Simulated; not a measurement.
# Na2BrCl (R-3m): scan of the energy under strain in Python

What does a strain cost in Na2BrCl (R-3m)? Wanted for Na2BrCl (R-3m): a scan of the energy under strain.

All numbers are computed with the Python package of the program. Level of theory: DFT r2SCAN, plane waves, PAW.

### 1 The structure

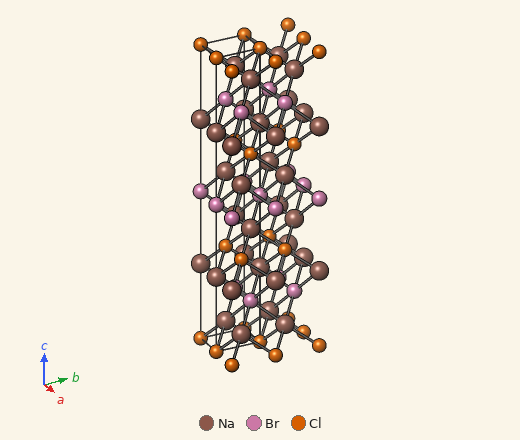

The starting structure, viewed slightly off an axis; sodium brown, bromine pink, chlorine orange. 2×2×1 cells are drawn. The cell is the conventional one. Atoms on cell faces are repeated.

The script holds or builds the structure itself.

### 2 The code

File strain_na2brcl.py:

```python
'''Energy of Na2BrCl under rhombohedral strain, ions carried with the cell.'''

import warnings

import dft as az
import matplotlib.pyplot as plt
import numpy as np

VECTORS = np.array([
    [2.03602, 1.1755, 6.65812],
    [-2.03602, 1.1755, 6.65812],
    [0.0, -2.351, 6.65812],
])
SITES = [
    ('Na', [0.25419, 0.25419, 0.25419]),
    ('Na', [0.74581, 0.74581, 0.74581]),
    ('Br', [0.5, 0.5, 0.5]),
    ('Cl', [0.0, 0.0, 0.0]),
]


def make_crystal(cell):
    crystal = az.Crystal(lattice=az.Lattice.of(cell))
    for symbol, position in SITES:
        crystal = crystal.atom(symbol, position)
    return crystal

warnings.simplefilter('ignore', az.DeckWarning)

# clamped ions: the fractional positions stay as typed
values = np.linspace(-0.02, 0.02, 7)
energies = []
for d in values:
    strain = d / 2 * (np.ones((3, 3)) - np.eye(3))
    cell = VECTORS @ (np.eye(3) + strain)
    setup = (
        make_crystal(cell).calculation()
        .functional('r2scan')
        .occupations('gaussian', width=0.05)
        .basis(520)
        .kpoints(6, 6, 6)
        .stress()
    )
    data = setup.run(threads=1, backend='cpu').report
    energies.append(data['free_energy_ev'] / len(SITES))
    s = data['stress_gpa']
    print(f'd = {d:+.4f}  stress xx yy zz xy (GPa, compression positive): {s[0][0]:8.3f} {s[1][1]:8.3f} {s[2][2]:8.3f} {s[0][1]:8.3f}')
energies = np.array(energies)

for value, e in zip(values, energies):
    print(f'strain {value:7.3f}   E - Emin = {1000 * (e - energies.min()):9.3f} meV/atom')
plt.figure(figsize=(4.5, 3))
plt.plot(values, 1000 * (energies - energies.min()), 'o-')
plt.xlabel('strain')
plt.ylabel('meV/atom')
plt.tight_layout()
plt.savefig('strain.png', dpi=100)
curvature = 2 * np.polyfit(values, energies, 3)[1]
volume = abs(np.linalg.det(VECTORS)) / len(SITES)
print(f'd2E/dd2 over the volume: {curvature / volume * 160.21766:.1f} GPa')
```

### 3 The calls as engine input

The package turns the script's settings into the engine's input (first run):

```yaml
crystal:
  lattice:
    - [1.9576838000000003, 1.0885586, 6.6260048000000005]
    - [-2.1143562, 1.1292790000000001, 6.6667252]
    - [-0.043071200000000004, -2.4175812, 6.68163]
  atoms:
    - { symbol: Na, position: [0.25419, 0.25419, 0.25419] }
    - { symbol: Na, position: [0.74581, 0.74581, 0.74581] }
    - { symbol: Br, position: [0.5, 0.5, 0.5] }
    - { symbol: Cl, position: [0.0, 0.0, 0.0] }
basis:
  ecutwfc: 520.0
kpoints:
  mp_grid:
    grid: [6, 6, 6]
hamiltonian:
  xc: r2scan
scf:
  occupations:
    method: gaussian
    width: 0.05
output:
  stress: true
```

### 4 Launch

The run is started by

```
$ python strain_na2brcl.py
```

The program printed:

```text
d = -0.0200  stress xx yy zz xy (GPa, compression positive):    0.422    0.218    0.294    0.428
d = -0.0133  stress xx yy zz xy (GPa, compression positive):    0.352    0.222    0.259    0.280
d = -0.0067  stress xx yy zz xy (GPa, compression positive):    0.299    0.236    0.238    0.137
d = +0.0000  stress xx yy zz xy (GPa, compression positive):    0.261    0.261    0.232    0.000
d = +0.0067  stress xx yy zz xy (GPa, compression positive):    0.238    0.297    0.238   -0.132
d = +0.0133  stress xx yy zz xy (GPa, compression positive):    0.229    0.343    0.258   -0.260
d = +0.0200  stress xx yy zz xy (GPa, compression positive):    0.233    0.401    0.291   -0.383
strain  -0.020   E - Emin =     1.955 meV/atom
strain  -0.013   E - Emin =     0.855 meV/atom
strain  -0.007   E - Emin =     0.210 meV/atom
strain   0.000   E - Emin =     0.000 meV/atom
strain   0.007   E - Emin =     0.204 meV/atom
strain   0.013   E - Emin =     0.809 meV/atom
strain   0.020   E - Emin =     1.800 meV/atom
d2E/dd2 over the volume: 63.0 GPa
```

It took 2.7 min on 1 thread of Arm Neoverse V2, shared host; peak memory 0.84 GiB.

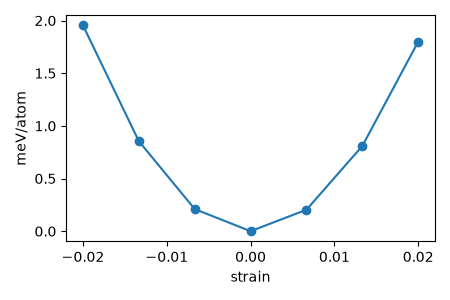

The script's own figure, strain.png.

### 5 What changed from run to run

The engine's inputs for some of the other runs:

Run 2, against run 1:

```diff
@@ -3,3 +3,3 @@
-    - [1.9576838000000003, 1.0885586, 6.6260048000000005]
-    - [-2.1143562, 1.1292790000000001, 6.6667252]
-    - [-0.043071200000000004, -2.4175812, 6.68163]
+    - [1.983795866666667, 1.1175390666666667, 6.636709866666667]
+    - [-2.0882441333333333, 1.144686, 6.6638568000000005]
+    - [-0.028714133333333336, -2.3953874666666666, 6.673793333333333]
```

Run 5, against run 1:

```diff
@@ -3,3 +3,3 @@
-    - [1.9576838000000003, 1.0885586, 6.6260048000000005]
-    - [-2.1143562, 1.1292790000000001, 6.6667252]
-    - [-0.043071200000000004, -2.4175812, 6.68163]
+    - [2.062132066666667, 1.2044804666666666, 6.668825066666667]
+    - [-2.0099079333333334, 1.190907, 6.655251600000001]
+    - [0.01435706666666667, -2.3288062666666667, 6.650283333333333]
```

Run 6, against run 1:

```diff
@@ -3,3 +3,3 @@
-    - [1.9576838000000003, 1.0885586, 6.6260048000000005]
-    - [-2.1143562, 1.1292790000000001, 6.6667252]
-    - [-0.043071200000000004, -2.4175812, 6.68163]
+    - [2.0882441333333333, 1.2334609333333333, 6.6795301333333335]
+    - [-1.983795866666667, 1.2063139999999999, 6.6523832]
+    - [0.028714133333333336, -2.3066125333333334, 6.642446666666667]
```

### 6 What each run gave

One row for each of the 7 runs:

```csv
run,strain,energy from run 4 (meV/atom),pressure (GPa),SCF cycles,CPU time (s)
1,-0.020,1.95,0.31,6,25
2,-0.013,0.86,0.28,6,25
3,-0.007,0.21,0.26,6,26
4,0.000,0.00,0.25,6,8.7
5,0.007,0.20,0.26,6,24
6,0.013,0.81,0.28,6,24
7,0.020,1.80,0.31,6,24
```

### 7 Outcome

| quantity | value |
| --- | --- |
| curvature under the strain | 63.0 GPa |
| runs compared | 7 |
| range of energy | 1.95 meV/atom |
| lowest point, strain | 0.000 |

In words: Against the unstrained cell the energy per atom changes by +1.95 meV at one end of the scan and +1.80 meV at the other, and its second derivative over the volume is 63.0 GPa. Notes:
- The curvature belongs to this strain pattern and to the cell's stress; it equals a single elastic constant only for simple patterns.
- This cell is a computed structure, which may not be the phase found in nature.
- The ions keep their fractional positions (clamped ions).
